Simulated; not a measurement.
# Ga: valence-band photoemission

Aim: the valence spectrum of Ga from He I to hard X-rays, and which orbitals make each feature.

Program: an electronic-structure code. Level of theory: DFT, PBE, plane-wave PAW, default files, scalar-relativistic, in the first sound run; inputs show where later runs differ. Results are calculated unless marked as measured.

## (1) The structure

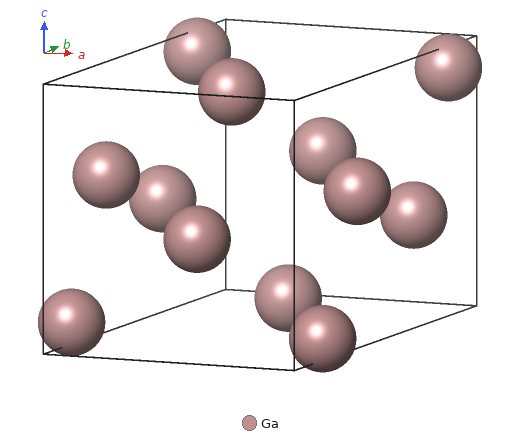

The starting structure, seen slightly off an axis (gallium pink). This picture shows the conventional cell, with its axes. Some periodic images of atoms are drawn too.

## (2) Self-consistent run, DOS and bands

The base run gives the projected DOS, from which the spectra are built. The DOS is taken on a denser mesh than the density.

The input, input.yaml:

```yaml
crystal:
  lattice:
    - [2.2615, -3.8305, 0.0]
    - [2.2615, 3.8305, 0.0]
    - [0.0, 0.0, 4.524]
  atoms:
    - { symbol: Ga, position: [0.3451, 0.6549, 0.419] }
    - { symbol: Ga, position: [0.1549, 0.8451, 0.919] }
    - { symbol: Ga, position: [0.6549, 0.3451, 0.581] }
    - { symbol: Ga, position: [0.8451, 0.1549, 0.081] }
kpoints:
  mp_grid: { grid: [10, 10, 8] }
  band_path:
    path:
      - [[0.0, 0.0, 0.0], [-0.5, 0.5, 0.0], [-0.337141, 0.662859, 0.0]]
      - [[0.337141, 0.337141, 0.0], [0.0, 0.0, 0.0], [0.0, 0.0, 0.5], [0.337141, 0.337141, 0.5]]
      - [[-0.337141, 0.662859, 0.5], [-0.5, 0.5, 0.5], [-0.5, 0.5, 0.0]]
      - [[0.0, 0.0, 0.0], [0.0, 0.5, 0.0], [0.0, 0.5, 0.5]]
    npoints: 10
scf:
  occupations: { method: fermi_dirac, width: 0.05 }
  n_extra_bands: 12
hamiltonian:
  xc: pbe
  pseudopotentials: { kind: paw }
output:
  forces: true
  stress: true
  dos:
    projected: true
    de: 0.05
    e_range: [-30, 12]
    nscf_kmesh: { grid: [16, 16, 14] }
  fatbands: true
  write_density: true
  write_potential: true
  elf: true
  volumetric_format: npy
```

On the command line:

```bash
$ dft run input.yaml --threads 2 --pin off --max-ram 4096MiB --backend cpu --events-out ev --progress --plain --runs-dir out
```

Numbers of over 12 decimals in the logs are rounded to 6 here.

What it wrote:

```text
scf.n_extra_bands = 12 over 26 filled bands (N_el = 52.0): the run solves 38 bands
Engine: dft, aarch64-unknown-linux-gnu
Pseudopotentials: kind: paw
Pseudopotential: Ga, paw, valence charge 13, recommended cutoff 420 eV (normal), Ga.paw
Functional definition: PBE
  parameter kappa = 0.804
  parameter beta = 0.066725
  exchange = pbe_x(kappa = kappa, mu = beta*pi^2/3)
  correlation = pbe_c(beta = beta)
Crystal: 4 atoms, lattice volume = 78.380 Å³
Basis set: ecut = 420 eV, 1517 PW (Γ), exchange–correlation on 60×60×64 points (8 copies of the dense FFT grid, shifted against one another)
Bands: 38, of which v1, the nominal top of the filled ones, is band 26 counted from 1 (25 counted from 0)
Symmetry: 8 space group operations
Space group: Cmce (ITA 64), of the structure as read, at distance tolerance 4.3e-5 Å
k-points: 155 of 800
Non-local potential: Ga, projectors of the file, l = 0: 2, l = 1: 2, l = 2: 3, l = 3: 1
PAW form: soft (Blöchl's): semilocal exchange-correlation on the pseudo side does not see the compensation charge
PAW one-centre angular grid: Ga, 590 points (default); XC on 64 Gauss nodes
Initial density: superposition of atomic densities (neutral atoms: chi_scale 0, normalization atom), corrected by the library's trained network
Initial wavefunctions: pseudopotential atomic-orbital guess
Functional: x = pbe(κ = 0.804, μ = 0.219515), c = pbe(β = 0.066725)
SCF iter   1: F=—  HF=-15132.061488 eV  |F-HF|=—  |Δ(HF+E_count)|=         —  Δρ=1.48e-3  dr2=1.69e-3  ethr=1.77e-3  ⟨swp⟩=5.3  Hψ=22835  notcnv=0  defer=158
preconditioner: auto → Kerker (q_TF=auto, 2.548 Å⁻¹)  [metal: Δε(μ)=0.021 eV  Ē_g=18.976 eV  σ=0.050 eV  W_gap=0.10  n_scr=20 (ndim 8)  ℏωp=30.2 eV  f_vac=0.006  D(μ)=1.04/eV (n_scr^D=2)]
SCF iter   2: F=—  HF=-15132.059539 eV  |F-HF|=—  |Δ(HF+E_count)|=   1.95e-3  Δρ=9.74e-4  dr2=7.74e-4  ethr=3.26e-6  ⟨swp⟩=2.0  Hψ=10290  notcnv=0  defer=397
SCF iter   3: F=—  HF=-15132.059342 eV  |F-HF|=—  |Δ(HF+E_count)|=   1.97e-4  Δρ=5.56e-4  dr2=3.56e-4  ethr=1.49e-6  ⟨swp⟩=2.0  Hψ=8259  notcnv=0  defer=397
SCF iter   4: F=—  HF=-15132.059364 eV  |F-HF|=—  |Δ(HF+E_count)|=   2.18e-5  Δρ=2.61e-4  dr2=4.37e-5  ethr=6.84e-7  ⟨swp⟩=2.0  Hψ=9166  notcnv=0  defer=397
SCF iter   5: F=—  HF=-15132.059353 eV  |F-HF|=—  |Δ(HF+E_count)|=   1.06e-5  Δρ=1.20e-4  dr2=6.63e-6  ethr=8.41e-8  ⟨swp⟩=2.0  Hψ=9185  notcnv=0  defer=397
SCF iter   6: F=—  HF=-15132.059352 eV  |F-HF|=—  |Δ(HF+E_count)|=   1.11e-6  Δρ=2.08e-5  dr2=2.81e-7  ethr=1.27e-8  ⟨swp⟩=2.0  Hψ=9052  notcnv=0  defer=397
SCF iter   7: F=-15132.059352 eV  HF=-15132.059352 eV  |F-HF|=6.10e-8  |Δ(HF+E_count)|=   4.07e-8  Δρ=1.12e-5  dr2=5.68e-8  ethr=1.92e-10  ⟨swp⟩=12.3  Hψ=44905  notcnv=0
SCF 1 converged in 7 iterations: F = -15132.059352 eV  dr2 = 5.68e-8
  Residual-converged pass: ⟨swp⟩=1.0  Hψ=6511  notcnv=0  max |occ|·‖R‖ = 7.1e-9 eV (tolerance 1.0e-8 eV)  dr2=5.68e-8  dr2_onsite=3.78e-8  max |Δocc| = 3.9e-10
  greatest PAW one-centre occupation: 0.994 electrons in one spin orbital (limit 2), on the Ga atom at site 3 (counted from 0), in its partial waves of l = 2
NSCF: frozen V_eff on 94 k-points
NSCF: frozen V_eff on 584 k-points
SCF converged after 7 iterations
Free energy (F): -15132.059352 eV
Harris-Foulkes:  -15132.059352 eV  (|F-HF|=6.10e-8)
Internal energy: -15132.050811 eV  (E = F + TS)
E sigma→0 (E₀):  -15132.055082 eV
Entropy (-TS):   -0.008541 eV (-2.135 meV/atom)
Fermi energy:    9.017636 eV
--- Per-component energies (eV) ---
  E_band       = -179.204034
  E_kinetic    = 461.387612
  E_local      = -7590.321650  (includes V_loc(G=0)·N_el)
  E_nonlocal   = 1690.593905
  E_hartree    = 3560.224782
  E_xc         = -277.584157
  E_vxc        = -233.104015  (∫ρ·V_xc dr)
  E_paw        = -7945.499181  (= ΣΔE_a)
  E_vpaw       = -1628.235461  (= ΣTr[D̂ρ^β])
  E_aug_tail   = -0.000406  (compensation charges beyond the density's cutoff)
  E_ewald      = -5030.851716
  E_smearing   = -0.008541  (= −TS)
  E_closure    = -0.000000  (closes the sum)
  Σ components = -15132.059352   (vs F -15132.059352, Δ=0.00e0)
--- Forces (eV/Å), atoms counted from 1 ---
  atom   1  Ga     0.00000000     0.12264905    -0.03653950
  atom   2  Ga    -0.00000000    -0.12264905    -0.03653950
  atom   3  Ga    -0.00000000    -0.12264905     0.03653950
  atom   4  Ga     0.00000000     0.12264905     0.03653950
  max |Σ_I F_I| component: 2.78e-17 eV/Å
--- Stress (GPa, compression-positive) ---
        1.890827       0.000000       0.000000
        0.000000       2.248312       0.000000
        0.000000       0.000000       1.526129
  P = ⅓ Tr σ = 1.8884 GPa (18.884 kbar)
--- Band table (eV; the first three rows and the last of 155) ---
  k-point 0: bands = [... 22 lower, 5.3542, 7.2912, 7.3703, 8.2722, 9.9606, 9.9893, 10.0968, 14.1085, ... 8 higher]
  k-point 1: bands = [... 22 lower, 6.6301, 7.3950, 7.4881, 8.3517, 9.7731, 10.1287, 10.4158, 13.2318, ... 8 higher]
  k-point 2: bands = [... 22 lower, 7.7053, 7.8347, 7.9387, 8.5700, 9.7482, 10.1215, 10.7772, 12.6070, ... 8 higher]
  k-point 154: bands = [... 22 lower, 3.6458, 3.6458, 7.8001, 7.8001, 8.1231, 8.1231, 15.6987, 15.6987, ... 8 higher]
```

Run time: 40 s. Hardware: 2 threads of Arm Neoverse V2, shared host; peak memory 1.1 GiB; 80 s of CPU time.

This step gave:

- free energy: -15132.0594 eV
- energy at zero smearing: -15132.0551 eV
- smearing term TS: 0.008541 eV
- Fermi energy: 9.018 eV
- symmetry operations: 8
- pressure: 1.888 GPa
- zero of energy: Fermi level
- share of occupied states in no projected shell: 0.0013 of the occupied states in the window
- DOS at the Fermi level: 0.6659 states/eV/cell

The electronic bands at the labelled points (eV, zero at the Fermi level; # counts the bands kept):

| point | #3 | #4 | #5 | #6 | #7 | #8 | #9 | #10 |
| --- | --- | --- | --- | --- | --- | --- | --- | --- |
| Γ | -3.69 | -1.76 | -1.68 | -0.78 | 0.91 | 0.94 | 1.05 | 5.06 |
| Y | -4.21 | -3.25 | -1.70 | -1.48 | 1.09 | 1.21 | 3.31 | 3.77 |
| C0 | -6.56 | -1.04 | -1.02 | -0.25 | -0.10 | 1.01 | 2.01 | 2.76 |
| jump to Σ0 | -6.56 | -1.04 | -1.02 | -0.25 | -0.10 | 1.01 | 2.01 | 2.76 |
| Γ | -3.69 | -1.76 | -1.68 | -0.78 | 0.91 | 0.94 | 1.05 | 5.06 |
| Z | -0.19 | -0.19 | 0.02 | 0.02 | 0.04 | 0.04 | 2.09 | 2.09 |
| A0 | -6.04 | -6.04 | -3.61 | -3.61 | 4.08 | 4.08 | 5.08 | 5.08 |
| jump to E0 | -6.04 | -6.04 | -3.61 | -3.61 | 4.08 | 4.08 | 5.08 | 5.08 |
| T | -5.40 | -5.40 | -1.25 | -1.25 | -0.92 | -0.92 | 6.65 | 6.65 |
| Y | -4.21 | -3.25 | -1.70 | -1.48 | 1.09 | 1.21 | 3.31 | 3.77 |
| jump to Γ | -3.69 | -1.76 | -1.68 | -0.78 | 0.91 | 0.94 | 1.05 | 5.06 |
| S | -3.47 | -3.47 | -1.31 | -1.31 | 0.75 | 0.75 | 4.08 | 4.08 |
| R | -6.21 | -6.21 | -1.54 | -1.54 | 0.51 | 0.51 | 7.11 | 7.11 |

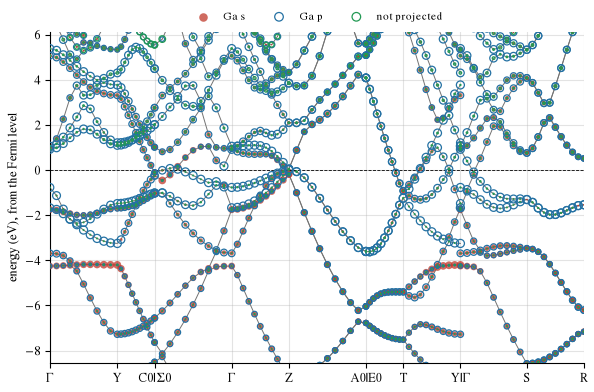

Electronic bands along the path; dots are coloured as in the legend, and their area grows with the weight.

The DOS has structure finer than the step of the table below, so its rows give means over 2 eV, whole bins alone (the curve runs from -16.7 to 8.12 eV). Peaks (eV: height): total -15.1: 87.4, -14.8: 73.4; Ga 4p -1.3: 1.92, 3.8: 1.57, 5.0: 1.65, 6.3: 1.58; Ga 4s -7.2: 0.649, -5.5: 0.627, -3.3: 0.483, 1.1: 0.801; Ga 3d -15.1: 87.0, -14.8: 73.1.

The DOS by E, zero at the Fermi level; means over each step; values in states/eV/cell:

| E (eV) | total | Ga 4p | Ga 4s | Ga 3d |
| --- | --- | --- | --- | --- |
| -14 | 14.0 | 0.0366 | 0.0179 | 14.0 |
| -12 | 0.00170 | 1.0e-4 | 0.00158 | 0 |
| -10 | 0.550 | 0.207 | 0.337 | 0.00313 |
| -8 | 0.922 | 0.417 | 0.491 | 0.0101 |
| -6 | 1.11 | 0.535 | 0.560 | 0.0114 |
| -4 | 1.12 | 0.631 | 0.476 | 0.00989 |
| -2 | 1.65 | 1.34 | 0.287 | 0.0113 |
| 0 | 1.23 | 0.953 | 0.243 | 0.00861 |
| 2 | 1.81 | 1.23 | 0.492 | 0.0101 |
| 4 | 1.99 | 1.46 | 0.350 | 0.00813 |
| 6 | 1.99 | 1.42 | 0.269 | 0.00515 |

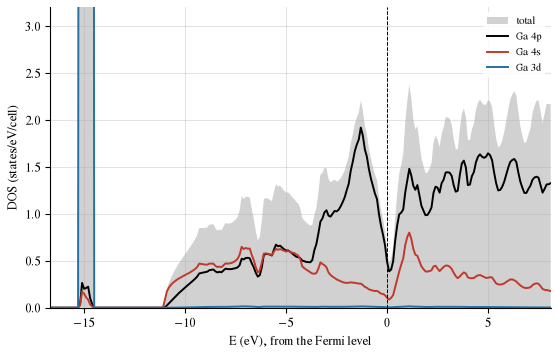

DOS against E. The peaks of deep states run off the scale.

Simulated valence spectra by photon energy, shown to 13 eV, since a deeper line would dwarf them at some energies; the 100 % can be that line's tail at the edge; this run's widths, added to any smearing of the DOS itself: Gaussian 0.6 eV, Lorentzian 0.1 eV plus 0.03 an eV of depth. The intensity by binding energy, zero at the Fermi level; values in % of the maximum within 13 eV:

| binding energy (eV) | 21.2 eV | 40.8 eV | 60 eV | 1486.7 eV | 5950 eV |
| --- | --- | --- | --- | --- | --- |
| 0 | 27.2 | 9.18 | 3.72 | 12.9 | 21.2 |
| 2 | 77.0 | 24.8 | 8.68 | 36.2 | 66.4 |
| 4 | 34.0 | 21.7 | 10.1 | 33.1 | 76.8 |
| 6 | 32.0 | 25.2 | 12.7 | 38.3 | 89.7 |
| 8 | 24.8 | 24.9 | 14.5 | 35.9 | 77.6 |
| 10 | 12.9 | 25.9 | 19.3 | 33.3 | 55.8 |
| 12 | - | 43.9 | 43.6 | 44.3 | 14.4 |

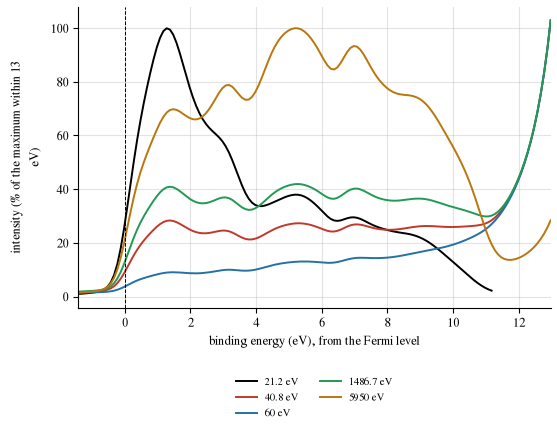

Intensity, plotted against binding energy.

Maxima picked by a test of local sharpness, so broad peaks and shoulders can be missing; peaks within 0.45 eV of a curve's cut are left out. Valence peaks, by row:

| photon energy (eV) | binding energy (eV) | height (% of the maximum within 13 eV) | main shell | its share (%) |
| --- | --- | --- | --- | --- |
| 21.2 | 6.95 | 29.53 | Ga 4p | 97.13 |
| 21.2 | 5.2 | 37.96 | Ga 4p | 97.64 |
| 21.2 | 1.3 | 100 | Ga 4p | 99.62 |
| 40.8 | 14.85 | 2869 | Ga 3d | 99.92 |
| 40.8 | 7.05 | 26.89 | Ga 4s | 54.51 |
| 40.8 | 5.3 | 27.3 | Ga 4s | 56.61 |
| 40.8 | 3 | 24.59 | Ga 4p | 43 |
| 40.8 | 1.35 | 28.34 | Ga 4p | 65.28 |
| 60 | 14.85 | 2874 | Ga 3d | 99.98 |
| 1487 | 14.85 | 2863 | Ga 3d | 99.88 |
| 1487 | 8.95 | 36.49 | Ga 4s | 55.32 |
| 1487 | 7.05 | 40.25 | Ga 4s | 64.32 |
| 1487 | 5.25 | 41.92 | Ga 4s | 65.2 |
| 1487 | 3.05 | 36.96 | Ga 4s | 51.05 |
| 1487 | 1.4 | 40.9 | Ga 4p | 63.09 |
| 5950 | 14.85 | 754.1 | Ga 3d | 98.87 |
| 5950 | 7 | 93.38 | Ga 4s | 88.51 |
| 5950 | 5.2 | 100 | Ga 4s | 87.16 |
| 5950 | 3.15 | 78.89 | Ga 4s | 77.61 |
| 5950 | 1.5 | 69.79 | Ga 4s | 55.63 |

Shapes are the site's partial DOS without matrix elements, which overweights lines from ligand s bands. The intensity by emission energy less the core level's binding energy, zero at the Fermi level; read off at these points; values in % of the unpolarised maximum:

| emission energy less the core level's binding energy (eV) | Ga K-beta valence | Ga K-beta valence, E along x | Ga K-beta valence, E along y | Ga K-beta valence, E along z | Ga L3-N1 |
| --- | --- | --- | --- | --- | --- |
| -16.0 | 3.54 | 3.59 | 3.53 | 3.50 | 3.13 |
| -15.0 | 5.40 | 5.52 | 5.33 | 5.35 | 7.62 |
| -14.0 | 5.05 | 5.13 | 5.03 | 4.99 | 4.81 |
| -13.0 | 5.19 | 5.26 | 5.17 | 5.12 | 5.19 |
| -12.0 | 7.09 | 7.22 | 7.03 | 7.00 | 9.04 |
| -11.0 | 12.1 | 12.4 | 11.9 | 11.9 | 26.4 |
| -10.0 | 21.3 | 22.0 | 20.6 | 21.1 | 56.4 |
| -9.0 | 30.7 | 32.7 | 28.2 | 31.1 | 74.6 |
| -8.0 | 37.4 | 41.0 | 32.5 | 38.8 | 82.6 |
| -7.0 | 43.3 | 45.6 | 41.3 | 42.8 | 95.0 |
| -6.0 | 49.3 | 49.0 | 52.9 | 46.0 | 94.8 |
| -5.0 | 55.6 | 52.5 | 63.0 | 51.3 | 99.0 |
| -4.0 | 62.5 | 57.7 | 71.1 | 58.5 | 80.8 |
| -3.0 | 79.1 | 74.1 | 88.1 | 75.0 | 69.7 |
| -2.0 | 96.0 | 86.8 | 108 | 92.6 | 52.2 |
| -1.7 | 99.3 | 87.6 | 113 | 96.7 | 49.1 |
| -1.5 | 99.9 | 86.9 | 115 | 97.9 | 46.9 |
| -1.0 | 93.8 | 79.9 | 108 | 92.3 | 39.7 |
| 0.0 | 54.1 | 46.9 | 60.8 | 53.2 | 18.7 |
| 1.0 | 23.2 | 20.3 | 25.8 | 22.7 | 5.64 |

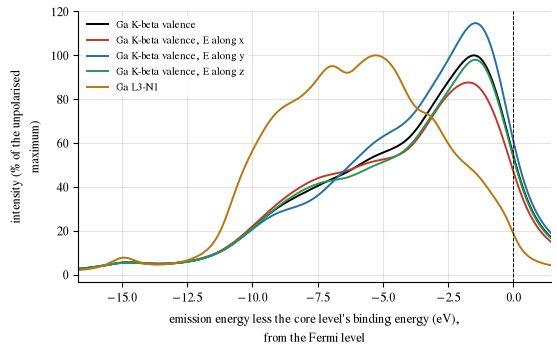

Intensity against emission energy less the core level's binding energy.

Window up to 8.1 eV. Shell moments, by row:

| element | shell | occupied states an atom | centre of occupied part (eV) | rms width of occupied part (eV) | centre up to the window's top (eV) | rms width up to the window's top (eV) |
| --- | --- | --- | --- | --- | --- | --- |
| Ga | 4s | 1.133 | -6.001 | 2.87 | -2.351 | 5.343 |
| Ga | 4p | 1.871 | -3.895 | 3.069 | 0.9292 | 4.823 |
| Ga | 3d | 9.983 | -14.85 | 0.5515 | -14.82 | 0.8922 |

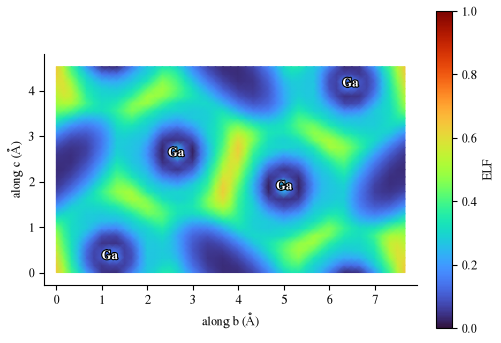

ELF in the bc plane of the conventional cell at fractional x = 0.000, with atoms of Ga within 0.2 Å of it. It is the smooth field of the valence electrons, not physical close to the nuclei.

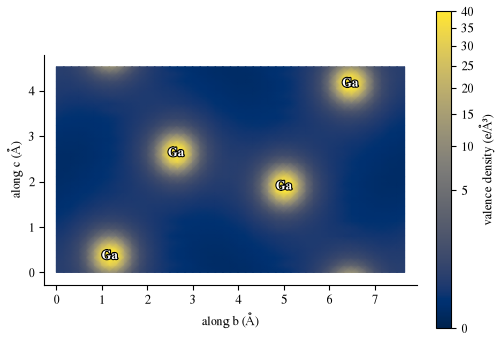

Valence density in the bc plane of the conventional cell at fractional x = 0.000, with atoms of Ga within 0.2 Å of it. It is the smooth field of the valence electrons, not physical close to the nuclei. The colour scale is stretched toward low values.

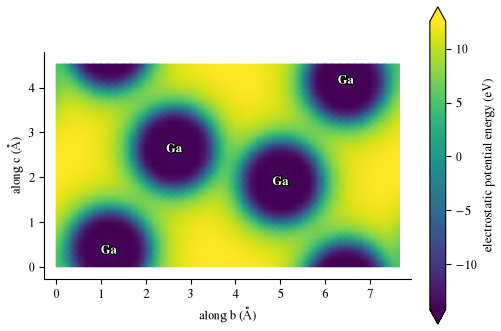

Electrostatic potential energy in the bc plane of the conventional cell at fractional x = 0.000, with atoms of Ga within 0.2 Å of it. With pseudopotentials it is smooth inside the atoms' cores, unlike the true potential.

Recipe: projected DOS times atomic cross section and asymmetry factor (unpolarised light, 90° from the beam), occupied states only, Fermi edge at 300 K, a Lorentzian width of 0.1 eV growing by 0.03 eV per eV of binding energy, and a resolution of 0.6 eV. Curves are cut 10 eV under the photon energy, above any shell that the free atom's threshold puts out of reach, or at the lower edge of the window: 11.2 eV at 21.2 eV, 16.7 eV at 40.8 eV, 16.7 eV at 60 eV, 16.7 eV at 1486.7 eV and 16.7 eV at 5950 eV. Matrix elements of the solid and inelastic losses aren't modelled, nor non-dipole terms, which matter above 3 keV.

Share of each shell in the spectrum's area (%), by photon energy:

| shell | 21.2 eV | 40.8 eV | 60 eV | 1486.7 eV | 5950 eV |
| --- | --- | --- | --- | --- | --- |
| Ga 4s | 1.5 | 2.9 | 1.3 | 4.9 | 36.4 |
| Ga 4p | 98.5 | 2.0 | 0.3 | 2.8 | 7.7 |
| Ga 3d | 0.0 | 95.1 | 98.3 | 92.3 | 55.9 |

The DOS rests on a finite mesh, so a small value at the Fermi level is uncertain. At the Fermi level the DOS is 0.67 states/eV a cell, and on the broadened curves Ga 4p holds 81 % of the total there.

[end of part 1 of 3]

[Logs are printed without paths, hosts, clocks, repeated set-up lines and the standing remarks that a program may print on its own settings, such as how far it seeks lower states.]

[Hosts, paths, dates, database ids (printed as entryN), source tags and the programs' standing remarks are cut or masked in the printed files.]

[Maps of the electrostatic potential energy from the program leave out the sawtooth potential of an applied field or a dipole correction, so their vacuum need not be flat; work functions include it.]

[Peak lists hold at most the 14 tallest peaks of each spectrum; further lines can be left out.]
